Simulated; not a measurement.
**SiB3: a trial structure relaxed**

Aim: relax a trial structure of SiB3 and see where it ends.

Program: an electronic-structure code. Level of theory: DFT PBE, scalar-relativistic, plane waves, PAW. These are calculated values, not measurements.

## (1) The structure to begin with

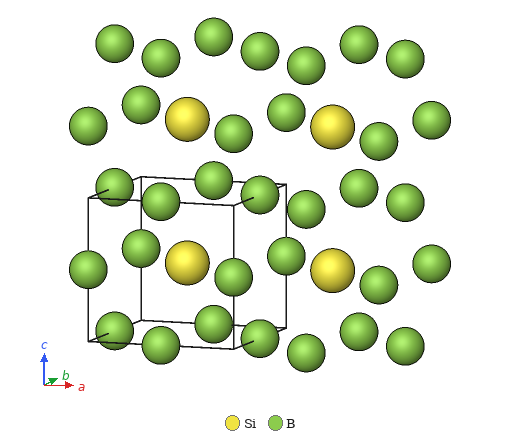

The starting structure, seen slightly off an axis (silicon yellow, boron green). 2×1×2 cells are drawn. Atoms on the faces are drawn again on the opposite ones.

Structure file:

```cif
data_structure
_symmetry_space_group_name_H-M 'P4/mmm'
_symmetry_Int_Tables_number 123
_cell_length_a 3.5008
_cell_length_b 3.5008
_cell_length_c 3.2873
_cell_angle_alpha 90.000
_cell_angle_beta 90.000
_cell_angle_gamma 90.000
_cell_volume 40.29
loop_
_atom_site_label
_atom_site_type_symbol
_atom_site_symmetry_multiplicity
_atom_site_Wyckoff_symbol
_atom_site_fract_x
_atom_site_fract_y
_atom_site_fract_z
_atom_site_occupancy
Si1 Si 1 d 0.50000 0.50000 0.50000 1
B1 B 2 f 0.00000 0.50000 0.00000 1
B2 B 1 b 0.00000 0.00000 0.50000 1
```

Recipe of the guess: species swapped into a database cell of Fe3Pt (P4/mmm, No. 123), with B on the Fe sites and Si on the Pt sites. Lengths come from tabulated atomic sizes and are only a guess.

## (2) A first look at the guess

File input.yaml:

```yaml
crystal:
  lattice:
    - [3.50080425, 0.0, 0.0]
    - [0.0, 3.50080425, 0.0]
    - [0.0, 0.0, 3.28726544]
  atoms:
    - { symbol: Si, position: [0.5, 0.5, 0.5] }
    - { symbol: B, position: [0.0, 0.5, 0.0] }
    - { symbol: B, position: [0.5, 0.0, 0.0] }
    - { symbol: B, position: [0.0, 0.0, 0.5] }
basis:
  ecutwfc: 420
kpoints:
  mp_grid: { grid: [6, 6, 6] }
hamiltonian:
  xc: pbe
scf:
  occupations: { method: gaussian, width: 0.1 }
  lower_state_search: "off"
output:
  forces: true
  stress: true
  eigenvalues: true
```

Run with:

```
$ dft run input.yaml --threads 1 --pin off --max-ram 2048MiB --backend cpu --events-out ev --progress --plain --runs-dir out
```

The program printed (excerpt; [...] marks lines left out):

```text
Warning: RAYON_NUM_THREADS=1 ignored (pool sized by the plan → 1); use --threads N
[...]
Pseudopotentials: kind: paw
Pseudopotential: Si, paw, valence charge 4, recommended cutoff 420 eV (normal), Si.paw
Pseudopotential: B, paw, valence charge 3, recommended cutoff 420 eV (normal), B.paw
Functional definition: PBE
[...]
Crystal: 4 atoms, lattice volume = 40.288 Å³
Basis set: ecut = 420 eV, 783 PW (Γ), exchange–correlation on 48×48×48 points (8 copies of the dense FFT grid, shifted against one another)
Bands: 11, of which v1, the nominal top of the filled ones, is band 7 counted from 1 (6 counted from 0)
Symmetry: 16 space group operations
Space group: P4/mmm (ITA 123), of the structure as read, at distance tolerance 3.4e-5 Å
[...]
SCF converged after 6 iterations
Free energy (F): -1096.949642 eV
[...]
E sigma→0 (E₀):  -1096.944703 eV
Entropy (-TS):   -0.009877 eV (-2.469 meV/atom)
Fermi energy:    9.498638 eV
[...]
--- Forces (eV/Å), atoms counted from 1 ---
  atom   1  Si    -0.00000000    -0.00000000     0.00000000
  atom   2  B      0.00000000     0.00000000     0.00000000
  atom   3  B      0.00000000     0.00000000     0.00000000
  atom   4  B      0.00000000     0.00000000     0.00000000
[...]
--- Stress (GPa, compression-positive) ---
      -26.326552       0.000000       0.000000
        0.000000     -26.326552       0.000000
        0.000000       0.000000     -29.869516
  P = ⅓ Tr σ = -27.5075 GPa (-275.075 kbar)
--- Band table (eV; the first three rows and the last of 40) ---
  k-point 0: bands = ["-5.2420", "4.2647", "4.2647", "5.3025", "6.3840", "6.8814", "8.7882", "12.6176", "12.6176", "13.0669", "14.5679"]
[...]
```

Run time: 2.2 s. Hardware: 1 thread of Arm Neoverse V1, shared host; peak memory 0.28 GiB.

From the probe: pressure -27.5 GPa, largest force 0.00 eV/Å, gap on this mesh none (metal). A guess like this is first relaxed loosely on the coarse mesh.

[end of part 1 of 3]
